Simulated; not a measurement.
## C2H7AlF2: geometry relaxation

System: C2H7AlF2.
Method: RKS PBE0-D4/def2-SVP.

The input holds or restrains some coordinates. Figures and captions count atoms from 1; the log counts them from 0 in places.

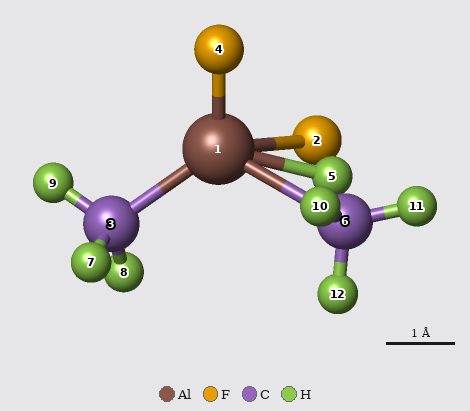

The structure as given in the input (ball-and-stick view, seen at a tilt; atoms are numbered from 1 in the order of the input). Sticks mark near contacts. Bond lengths as drawn: Al–C 1.97 to 2.29 Å, Al–F 1.65 to 2.11 Å, Al–H 1.79 Å and C–H 1.09 to 1.10 Å.

Results in brief

```json
{"quantity": "outcome", "value": "converged under the restraints of the input"}
{"quantity": "total energy", "value": "−14202.6630 eV"}
{"quantity": "mean-field energy", "value": "−14202.5036 eV"}
{"quantity": "dispersion energy", "value": "−0.1594 eV"}
{"quantity": "SCF solution under orbital rotations", "value": "stable"}
{"quantity": "largest force (length of the vector) at the end, held atoms and coordinates included", "value": "2.610 eV/Å"}
{"quantity": "dipole moment", "value": "2.74 D"}
{"quantity": "hardware", "value": "8 threads of Intel Xeon, 31 GiB of memory available, shared host"}
{"quantity": "wall time", "value": "2.5 s (CPU time 14 s)"}
{"quantity": "peak memory", "value": "0.26 GiB"}
```

Input file
```yaml
crystal:
  periodic: [false, false, false]
  atoms:
    - {symbol: Al, position_ang: [-0.698800, -0.410600, 0.068100]}
    - {symbol: F, position_ang: [0.073400, -1.403900, -1.624300]}
    - {symbol: C, position_ang: [0.106100, -0.830000, 1.815900]}
    - {symbol: F, position_ang: [-2.305600, -0.207200, -0.238500]}
    - {symbol: H, position_ang: [0.195900, -0.206000, -1.473500]}
    - {symbol: C, position_ang: [0.369200, 1.155400, -1.217500]}
    - {symbol: H, position_ang: [0.220900, 0.061100, 2.435400]}
    - {symbol: H, position_ang: [1.095600, -1.274300, 1.705900]}
    - {symbol: H, position_ang: [-0.507800, -1.533200, 2.385500]}
    - {symbol: H, position_ang: [-0.294600, 1.893900, -0.752300]}
    - {symbol: H, position_ang: [0.375800, 1.419200, -2.276400]}
    - {symbol: H, position_ang: [1.369800, 1.335500, -0.828200]}
basis:
  gaussian: {orbitals: def2-SVP}
hamiltonian: {xc: pbe0, dispersion: d4}
relax: {f_tol: 0.04, max_steps: 150, escape_saddle: false, constraints: [{distance: [0, 5]}, {distance: [1, 4]}, {distance: [0, 1]}, {distance: [4, 5]}]}
```

Run as:
```bash
dft run in.yaml --threads 8 --pin off --events-out ev --progress --plain --max-ram 19148MiB
```

Output
```
Functional definition: PBE0
  name "PBE0"
  cite "Adamo & Barone, J. Chem. Phys. 110, 6158 (1999) doi:10.1063/1.478522"
  cite "Perdew, Burke & Ernzerhof, Phys. Rev. Lett. 77, 3865 (1996) doi:10.1103/PhysRevLett.77.3865"
  parent pbe
  parameter a = 0.25
  parameter kappa = 0.804
  parameter beta = 0.06672455060314922
  exchange = (1 - a)*pbe_x(kappa = kappa, mu = beta*pi^2/3) + a*exact_x
  correlation = pbe_c(beta = beta)
1153 factors; integrals over basis functions are off by at most 3.1e-4 eV
mean field evaluation 1: about -14192.9543 eV, gradient 6.7e1 eV
mean field evaluation 2: about -14189.4041 eV, gradient 8.0e1 eV
mean field evaluation 4: about -14202.3711 eV, gradient 2.3e0 eV
mean field evaluation 8: about -14202.3969 eV, gradient 1.4e-1 eV
mean field evaluation 16: about -14202.3969 eV, gradient 1.2e-5 eV
mean field -14202.39688881 eV, -521.9284589333 hartree, gradient 1.2e-5 eV, S^2 0.000000; 0 other end points of the search recorded, 0 dependent functions left out
the calculation of the forces begins
reference -14202.39692164 eV, -521.9284601398 hartree; 25, 25 occupied and 84, 84 virtual orbitals, 1153 factors
relax step   1: F+E_penalty+E_count = -14202.55450237 eV  Δ(F+E_penalty+E_count) = +0.000e0 eV  max|allowed force component| = 8.770e-1 eV/Å  Δτ_max = 0.0000 Å  (26 SCF iters, accepted)
  distance Al 0 - C 5 held at 2.290360 Å   reaction = +7.2720e-1 eV/Å
  distance F 1 - H 4 held at 1.213553 Å   reaction = -4.2523e-1 eV/Å
  distance Al 0 - F 1 held at 2.108828 Å   reaction = +1.9995e0 eV/Å
  distance H 4 - C 5 held at 1.396058 Å   reaction = +6.6300e-1 eV/Å
these checks for a lower state are left out or cut short: starts, cluster_reference, orbital_swaps, neighbouring_geometries, increment
1153 factors; integrals over basis functions are off by at most 3.3e-4 eV
mean field -14202.49528282 eV, -521.9320748466 hartree, gradient 1.3e-5 eV, S^2 0.000000; 0 other end points of the search recorded, 0 dependent functions left out
the calculation of the forces begins
reference -14202.49531540 eV, -521.9320760437 hartree; 25, 25 occupied and 84, 84 virtual orbitals, 1153 factors
relax step   2: F+E_penalty+E_count = -14202.65416156 eV  Δ(F+E_penalty+E_count) = -9.966e-2 eV  max|allowed force component| = 3.058e-1 eV/Å  Δτ_max = 0.0733 Å  (28 SCF iters, accepted)
  distance Al 0 - C 5 held at 2.290360 Å   reaction = +9.1619e-1 eV/Å
  distance F 1 - H 4 held at 1.213553 Å   reaction = -4.5300e-1 eV/Å
  distance Al 0 - F 1 held at 2.108828 Å   reaction = +2.1263e0 eV/Å
  distance H 4 - C 5 held at 1.396058 Å   reaction = +4.4230e-1 eV/Å
these checks for a lower state are left out or cut short: starts, cluster_reference, orbital_swaps, neighbouring_geometries, increment
1153 factors; integrals over basis functions are off by at most 3.4e-4 eV
mean field -14202.50207920 eV, -521.9323246088 hartree, gradient 1.3e-5 eV, S^2 0.000000; 0 other end points of the search recorded, 0 dependent functions left out
the calculation of the forces begins
reference -14202.50211168 eV, -521.9323258026 hartree; 25, 25 occupied and 84, 84 virtual orbitals, 1153 factors
relax step   3: F+E_penalty+E_count = -14202.66146727 eV  Δ(F+E_penalty+E_count) = -7.306e-3 eV  max|allowed force component| = 1.120e-1 eV/Å  Δτ_max = 0.0529 Å  (29 SCF iters, accepted)
  distance Al 0 - C 5 held at 2.290360 Å   reaction = +9.4253e-1 eV/Å
  distance F 1 - H 4 held at 1.213553 Å   reaction = -5.1038e-1 eV/Å
  distance Al 0 - F 1 held at 2.108828 Å   reaction = +2.1608e0 eV/Å
  distance H 4 - C 5 held at 1.396058 Å   reaction = +4.0301e-1 eV/Å
these checks for a lower state are left out or cut short: starts, cluster_reference, orbital_swaps, neighbouring_geometries, increment
1153 factors; integrals over basis functions are off by at most 3.4e-4 eV
mean field evaluation 32: about -14202.4894 eV, gradient 9.0e-4 eV
mean field -14202.50357367 eV, -521.9323795297 hartree, gradient 1.3e-5 eV, S^2 0.000000; 0 other end points of the search recorded, 0 dependent functions left out
the calculation of the forces begins
reference -14202.50360615 eV, -521.9323807233 hartree; 25, 25 occupied and 84, 84 virtual orbitals, 1153 factors
relax step   4: F+E_penalty+E_count = -14202.66301480 eV  Δ(F+E_penalty+E_count) = -1.548e-3 eV  max|allowed force component| = 3.322e-2 eV/Å  Δτ_max = 0.0131 Å  (30 SCF iters, accepted)
```

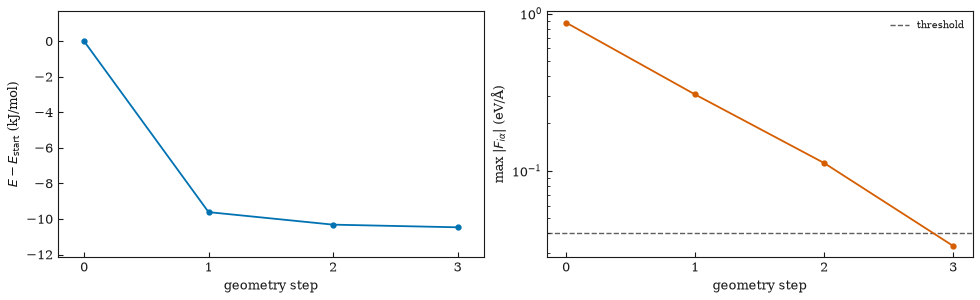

Progress of the restrained relaxation, step by step (the first geometry is step 0 here and step 1 in the log).

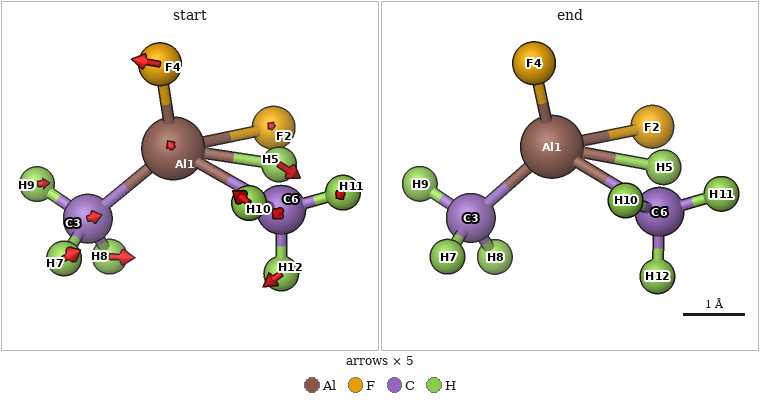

Before (left) and after (right) the restrained relaxation, at one scale (ball-and-stick view, seen at a tilt). The red arrows give the displacements, magnified 5 times. After 3 geometry steps the energy has fallen by 10.5 kJ/mol. Largest force component: 0.88 eV/Å at the start, 0.033 eV/Å at the end. The largest move after the best rigid fit is that of F4, 0.11 Å. By element the largest moves are F 0.11 Å, H 0.10 Å, C 0.06 Å, Al 0.04 Å. Distances before and after: Al1–H5 1.794 → 1.906 Å, Al1–C3 1.969 → 1.923 Å, Al1–F4 1.648 → 1.663 Å, C6–H10 1.097 → 1.108 Å. Among the angles that change: F4–Al1–H5 108.2° → 113.2°, Al1–C6–H10 86.6° → 82.2°, C3–Al1–H5 125.7° → 121.9°. (Atoms are counted from 1 in the order of the input.)

```
  distance Al 0 - C 5 held at 2.290360 Å   reaction = +9.1912e-1 eV/Å
  distance F 1 - H 4 held at 1.213553 Å   reaction = -5.0610e-1 eV/Å
  distance Al 0 - F 1 held at 2.108828 Å   reaction = +2.1626e0 eV/Å
  distance H 4 - C 5 held at 1.396058 Å   reaction = +4.2783e-1 eV/Å
1153 factors; integrals over basis functions are off by at most 3.4e-4 eV
mean field -14202.50357367 eV, -521.9323795297 hartree, gradient 1.3e-5 eV, S^2 0.000000; 1 other end points of the search recorded, 0 dependent functions left out
the calculation of the forces begins
reference -14202.50360615 eV, -521.9323807233 hartree; 25, 25 occupied and 84, 84 virtual orbitals, 1153 factors
Total energy: -14202.66304727 eV, -521.9382400766 hartree
Atom 0 at    -0.733910    -0.413129     0.077125 Å, force     1.272694    -0.395996    -2.244172 eV/Å
Atom 1 at     0.048941    -1.406354    -1.610419 Å, force    -0.900412     0.518739     1.683142 eV/Å
Atom 2 at     0.101180    -0.803321     1.764757 Å, force     0.001033    -0.013401     0.002777 eV/Å
Atom 3 at    -2.367197    -0.199962    -0.152132 Å, force    -0.010290     0.007211    -0.006391 eV/Å
Atom 4 at     0.279631    -0.217956    -1.525549 Å, force     0.117789     0.904990     0.157114 eV/Å
Atom 5 at     0.402397     1.128752    -1.178725 Å, force    -0.460400    -1.034997     0.396534 eV/Å
Atom 6 at     0.191194     0.112566     2.371330 Å, force    -0.002458    -0.004616     0.002042 eV/Å
Atom 7 at     1.111142    -1.218877     1.625267 Å, force    -0.005792     0.009504     0.005283 eV/Å
Atom 8 at    -0.495285    -1.528168     2.341276 Å, force     0.015220     0.007389     0.001541 eV/Å
Atom 9 at    -0.328222     1.820243    -0.715105 Å, force    -0.001108    -0.002960    -0.008360 eV/Å
Atom 10 at     0.394054     1.400176    -2.246126 Å, force    -0.000219     0.003886     0.015322 eV/Å
Atom 11 at     1.395975     1.325930    -0.751599 Å, force    -0.026056     0.000250    -0.004831 eV/Å
Dipole moment:     0.340333     0.323871     0.321996 e Å
```

Trajectory as extended XYZ (Å, eV, eV/Å), 4 frames, from step=1 to step=4
```
12
Properties=species:S:1:pos:R:3:forces:R:3 step=1 energy=-14202.55450
Al   -0.6988   -0.4106    0.0681    1.5349  -0.6218  -1.2816
F     0.0734   -1.4039   -1.6243   -0.9255   0.5419   1.8872
C     0.1061   -0.8300    1.8159   -0.3524   0.1437  -0.7193
F    -2.3056   -0.2072   -0.2385   -0.5012   0.0382   0.0456
H     0.1959   -0.2060   -1.4735    0.6472   1.1700  -0.7026
C     0.3692    1.1554   -1.2175   -0.4460  -1.2198   0.7355
H     0.2209    0.0611    2.4354   -0.0036   0.3742   0.1282
H     1.0956   -1.2743    1.7059    0.3464  -0.1482  -0.1243
H    -0.5078   -1.5332    2.3855   -0.2319  -0.1883   0.0471
H    -0.2946    1.8939   -0.7523   -0.3188   0.0975   0.1494
H     0.3758    1.4192   -2.2764   -0.1374  -0.1406  -0.3546
H     1.3698    1.3355   -0.8282    0.3882  -0.0469   0.1893
12
Properties=species:S:1:pos:R:3:forces:R:3 step=2 energy=-14202.65416
Al   -0.7231   -0.4074    0.0754    1.5509  -0.4878  -1.9347
F     0.0673   -1.4020   -1.6079   -0.9244   0.5757   1.6871
C     0.1014   -0.8087    1.7829   -0.1380   0.0423  -0.2558
F    -2.3481   -0.2215   -0.1807   -0.2433   0.0464  -0.0105
H     0.2527   -0.2059   -1.5199    0.2938   0.8637   0.0560
C     0.3973    1.1418   -1.1858   -0.5137  -1.0738   0.4718
H     0.2019    0.1000    2.3939   -0.0020   0.0656   0.0361
H     1.1021   -1.2437    1.6534    0.0613  -0.0167  -0.0195
H    -0.5160   -1.5239    2.3456   -0.0220  -0.0365   0.0427
H    -0.3053    1.8463   -0.7004   -0.0140   0.0036  -0.0473
H     0.3615    1.3911   -2.2553   -0.0442   0.0661  -0.0645
H     1.4082    1.3338   -0.8011   -0.0045  -0.0487   0.0387
12
Properties=species:S:1:pos:R:3:forces:R:3 step=3 energy=-14202.66147
Al   -0.7281   -0.4154    0.0785    1.3048  -0.3592  -2.2626
F     0.0520   -1.4041   -1.6130   -0.8685   0.5046   1.6949
C     0.1023   -0.8048    1.7697   -0.0050  -0.0225  -0.0294
F    -2.3580   -0.1969   -0.1554   -0.0811   0.0008  -0.0020
H     0.2864   -0.2165   -1.5265    0.0362   0.9025   0.1564
C     0.3956    1.1319   -1.1820   -0.3820  -1.0300   0.4442
H     0.1994    0.1115    2.3745   -0.0044  -0.0106  -0.0030
H     1.1082   -1.2304    1.6307   -0.0080   0.0097   0.0184
H    -0.5037   -1.5238    2.3440    0.0269   0.0114   0.0078
H    -0.3337    1.8260   -0.7170    0.0276  -0.0520  -0.0324
H     0.3890    1.4002   -2.2508    0.0028   0.0036   0.0411
H     1.3905    1.3223   -0.7526   -0.0494   0.0418  -0.0333
12
Properties=species:S:1:pos:R:3:forces:R:3 step=4 energy=-14202.66302
Al   -0.7339   -0.4131    0.0771    1.2727  -0.3960  -2.2442
F     0.0489   -1.4064   -1.6104   -0.9004   0.5187   1.6831
C     0.1012   -0.8033    1.7648    0.0010  -0.0134   0.0028
F    -2.3672   -0.2000   -0.1521   -0.0103   0.0072  -0.0064
H     0.2796   -0.2180   -1.5255    0.1178   0.9050   0.1571
C     0.4024    1.1288   -1.1787   -0.4604  -1.0350   0.3965
H     0.1912    0.1126    2.3713   -0.0025  -0.0046   0.0020
H     1.1111   -1.2189    1.6253   -0.0058   0.0095   0.0053
H    -0.4953   -1.5282    2.3413    0.0152   0.0074   0.0015
H    -0.3282    1.8202   -0.7151   -0.0011  -0.0030  -0.0084
H     0.3941    1.4002   -2.2461   -0.0002   0.0039   0.0153
H     1.3960    1.3259   -0.7516   -0.0261   0.0003  -0.0048
```

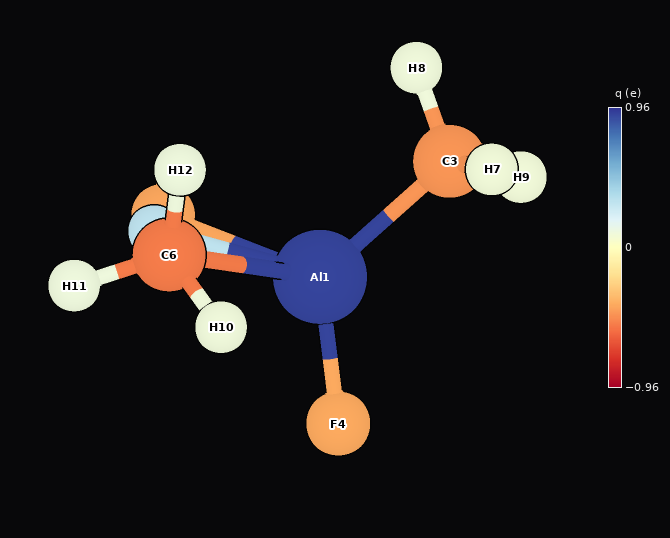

Mulliken charges, as the colour of each atom (ball-and-stick view, seen at a tilt; atoms are numbered from 1 in the order of the input; Mulliken charges depend strongly on the basis). By element: Al +0.91, F −0.40, C −0.53 to −0.45 and H +0.09 to +0.31 e.
